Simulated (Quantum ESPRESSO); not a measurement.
# Energy-loss spectra of NaI at finite momentum, part 2 of 2

What would EELS show for NaI at finite q?

Quantum ESPRESSO 7.5; DFT, PBE, plane waves with norm-conserving potentials (PseudoDojo), scalar-relativistic, Liouville-Lanczos linear response at finite momentum transfer.

So far. Step 2 (Ground state): There is a gap, 3.64 eV on this mesh (points off the mesh can give less).

## 4. Loss function, TDDFT (continued)

|q| = 0.30 Å⁻¹. The momentum lies along (1.00, 0.00, 0.00); sum at mesh points, not converged in k. Table of loss function −Im 1/ε(q,E), q = 0.30 Å⁻¹ by energy loss; read off at these points:

| energy loss (eV) | loss function −Im 1/ε(q,E), q = 0.30 Å⁻¹ |
| --- | --- |
| 0.0 | 0 |
| 2.0 | 0.00455 |
| 4.0 | 0.0114 |
| 6.0 | 0.0313 |
| 8.0 | 0.294 |
| 10.0 | 0.538 |
| 12.0 | 0.855 |
| 14.0 | 1.30 |
| 15.4 | 1.45 |
| 16.0 | 1.41 |
| 18.0 | 0.966 |
| 20.0 | 0.589 |
| 22.0 | 0.394 |
| 24.0 | 0.297 |
| 26.0 | 0.242 |
| 28.0 | 0.202 |
| 30.0 | 0.168 |
| 32.0 | 0.141 |
| 34.0 | 0.121 |
| 36.0 | 0.105 |
| 38.0 | 0.0920 |
| 40.0 | 0.0795 |

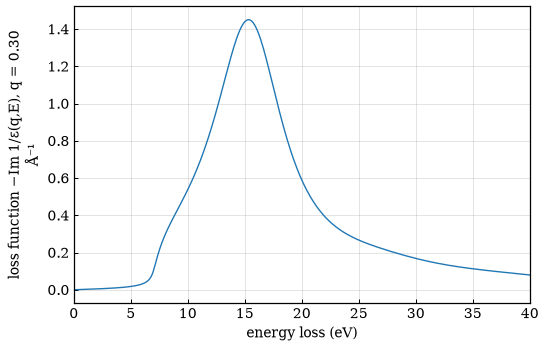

Loss function −Im 1/ε(q,E), q = 0.30 Å⁻¹ against energy loss.

The loss function −Im 1/ε(q,E), q = 0.30 Å⁻¹ has its highest peak at 15.4 eV.

## 5. Loss function, RPA

The input, eels.in:

```
&lr_input
  prefix = 'x'
  outdir = './tmp'
  restart = .false.
/
&lr_control
  calculator = 'lanczos'
  itermax = 300
  q1 = 0.21853
  q2 = 0.0
  q3 = 0.0
  approximation = 'RPA_with_CLFE'
  pseudo_hermitian = .true.
/
```

The input, spectrum.in:

```
&lr_input
  prefix = 'x'
  outdir = './tmp'
  eels = .true.
  itermax0 = 300
  itermax = 20000
  extrapolation = 'osc'
  epsil = 0.02205
  units = 1
  start = 0.0
  end = 40
  increment = 0.08
/
```

Started as:

```
> mpirun -n 4 turbo_eels.x -nk 4 -in eels.in
> turbo_spectrum.x -in spectrum.in
```

What it wrote:

```text
[banner, memory and clock lines left out]

     IMPORTANT: XC functional enforced from input :
     Exchange-correlation= PBE
                           (   1   4   3   4   0   0   0)
     Any further DFT definition will be discarded

     G-vector sticks info

     I. Timrov, N. Vast, R. Gebauer, and S. Baroni,
     Electron energy loss and inelastic x-ray scattering cross sections
     from time-dependent density-functional perturbation theory
     Phys. Rev. B 88, 064301 (2013); ibid. 91, 139901 (2015).

     I. Timrov, N. Vast, R. Gebauer, and S. Baroni,
[...]
Lanczos iteration:    299
     alpha(00000299)=  0.000000
     beta (00000299)= 46.501372
     gamma(00000299)= 46.501372
     z1=       1  0.000000000000000E+00  0.000000000000000E+00

     Lanczos iteration:    300
     alpha(00000300)=  0.000000
     beta (00000300)= 47.174615
     gamma(00000300)= 47.174615
     z1=       1 -0.680587854132147E-02 -0.838133706695023E-14
     End of Lanczos iterations

     Finished linear response calculation...

                                        0.00s GPU  (     150 calls)
                                        0.00s GPU  (    1800 calls)

     US routines

     EELS routines
                                        0.00s GPU  (     150 calls)
```

Run time: 8.1 min. Hardware: 4 MPI ranks of Arm Neoverse N1, shared host; peak memory 0.22 GiB.

Numbers from this step:

| Property | Result |
| --- | --- |
| f-sum rule violated by | 46.24 % |
| centre of weight of the strongest loss peak in the window | 15.42 eV |

|q| = 0.30 Å⁻¹. The momentum lies along (1.00, 0.00, 0.00); sum at mesh points, not converged in k. Table of loss function −Im 1/ε(q,E), q = 0.30 Å⁻¹ by energy loss; read off at these points:

```
energy loss (eV)  loss function −Im 1/ε(q,E), q = 0.30 Å⁻¹
            0.00                                         0
            2.50                                   0.00553
            5.00                                    0.0165
            7.50                                     0.193
           10.00                                     0.538
           12.50                                     0.875
           15.00                                      1.19
           15.52                                      1.21
           17.50                                      1.02
           20.00                                     0.633
           22.50                                     0.407
           25.00                                     0.299
           27.50                                     0.239
           30.00                                     0.193
           32.50                                     0.154
           35.00                                     0.123
           37.50                                    0.0982
           40.00                                    0.0775
```

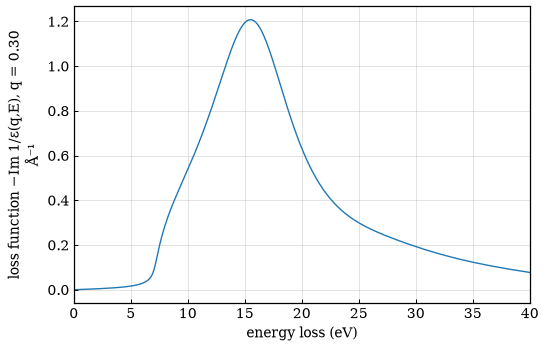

Loss function −Im 1/ε(q,E), q = 0.30 Å⁻¹, plotted against energy loss.

The centre of weight of the strongest loss peak goes from 15.3 to 15.4 eV, at about the same cost.

## 6. Results

```yaml
centre_of_weight_of_the_strongest_loss_peak_in_the_window: 15.3 eV
centre_of_weight_of_the_strongest_loss_peak_in_the_window: 15.4 eV
```

**Reading.** The centre of weight of the loss peak moves in “loss function, RPA” (+1 %). At q = 0.30 Å⁻¹ the loss function has distinct maxima near 15.3 eV. Heights and fine structure depend on the k-mesh and the broadening typed, and on the length of the Lanczos chain. Spin-orbit coupling is left out although heavy atoms are present. The window ends at 40 eV, and stronger loss can lie above it. Excitons are missing, and the PBE gap shifts the onset of loss.

[Machine, clock, banner and «Message from routine» lines are left out of the logs.]

[Logs are printed without paths, hosts, clocks, repeated set-up lines and the standing remarks that a program may print on its own settings, such as how far it seeks lower states.]

[Hosts, paths, dates, database ids (printed as entryN), source tags and the programs' standing remarks are cut or masked in the printed files.]
